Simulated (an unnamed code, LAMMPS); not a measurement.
**What do other settings change for free surface of aqueous Rb+ and triflate, 4.2 mol of salt per kg of water at 330 K (147 atoms)?**

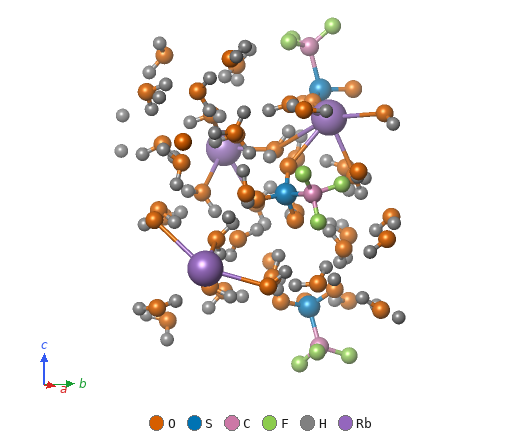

The cell (oxygen orange, sulfur blue, carbon pink, fluorine green, hydrogen grey, rubidium purple). Bonds to atoms that aren't drawn are left out. Some periodic images of atoms are drawn too.

The cell holds 147 atoms: 49 O, 3 S, 3 C, 9 F, 80 H and 3 Rb. Cell: a = 10.727 Å, b = 10.727 Å, c = 26.243 Å, α = 90.0°, β = 90.0°, γ = 90.0°. 40 H2O, 3 Rb+, 3 triflate placed at random, at 1.44 g/cm³, as a film with 12 Å of vacuum; overlaps pushed apart, then 10 ps at 370 K with Joung-Cheatham ions (J. Phys. Chem. B 112, 9020 (2008)); MMFF94 bonds, angles, torsions, charges and radii (Halgren, J. Comput. Chem. 17, 490 (1996)) in harmonic and 12-6 forms; SPC/E water (Berendsen, Grigera and Straatsma, J. Phys. Chem. 91, 6269 (1987)). Snapshot after 20 ps at 330 K and fixed volume. Vacuum lies along c.

Geometry: as built.

Reference run: Kohn-Sham DFT, PBE+D4, PAW (set soft_2), plane waves (unnamed code), cutoff 420 eV, Γ point, fixed occupations.

* r.m.s. force component: 0.6974 eV/Å
* gap (highest filled to lowest empty level): 4.362 eV
* SCF cycles: 9
* time: 15 s on 8 threads of Intel Xeon 6975P-C (Granite Rapids), shared host

Q: Estimate how much each variant changes the results, and its time and memory.
- isolated slab (cell lengthened by the program)
- functional r2SCAN+D4 (500 eV)
- own harder PAW set (1050 eV)

Differences are against the plane-wave reference (Kohn-Sham DFT, PBE+D4, PAW (set soft_2), plane waves), whose r.m.s. force component is 0.697 eV/Å. Energies are set beside the reference only for runs with its functional, potentials and electron count. Times are for 8 threads of Intel Xeon 6975P-C (Granite Rapids), shared host. The reference's time includes ELF and grids, which some other runs skip.

| run | Δ force, r.m.s. (meV/Å) | share of r.m.s. force (%) | Δ energy (meV/atom) | Δ gap (eV) | cycles | time | host memory (GiB) |
| --- | --- | --- | --- | --- | --- | --- | --- |
| reference | - | - | - | - | 9 | 15 s | 3.7 |
| isolated slab (cell lengthened by the program) | 5.63 | 0.808 | 0.0918 | -0.0205 | 10 | 32 s | 6.9 |
| functional r2SCAN+D4 (500 eV) | 281 | 40.2 | - | 0.67 | 9 | 37 s | 7.8 |
| own harder PAW set (1050 eV) | 12.5 | 1.79 | - | 0.0055 | 12 | 67 s | 14 |

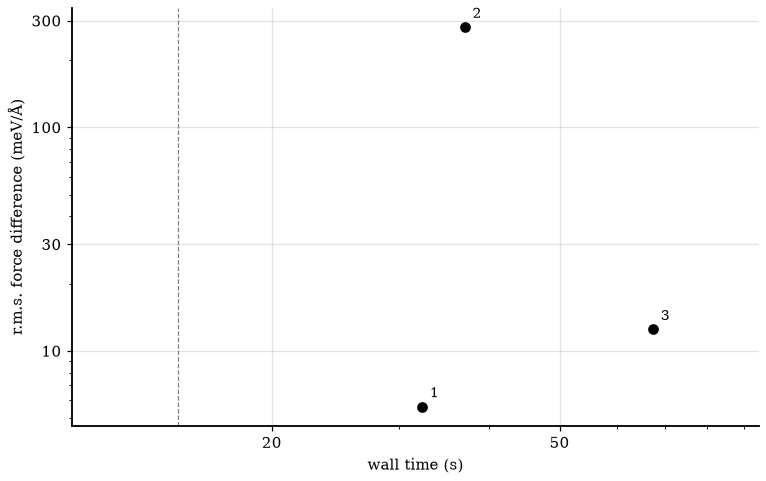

Force difference from the reference against wall time; the dashed line marks the reference's time. Points: 1 isolated slab (cell lengthened by the program); 2 functional r2SCAN+D4 (500 eV); 3 own harder PAW set (1050 eV).

Among the changes of functional, dispersion, potentials or spin set against this reference, functional r2SCAN+D4 (500 eV) moves the forces most, by 281 meV/Å r.m.s. (40 %). The slab bears a dipole and has periodic images along its normal, so a spurious field crosses the vacuum.

[Hosts, paths, dates, database ids (printed as entryN), source tags and the programs' standing remarks are cut or masked in the printed files.]

[The MMFF94 radii named for the starting cell were scaled by 0.96; in molecules described by MMFF94, hydrogen bound to N, O or S took a small fixed 12-6 site in their place.]
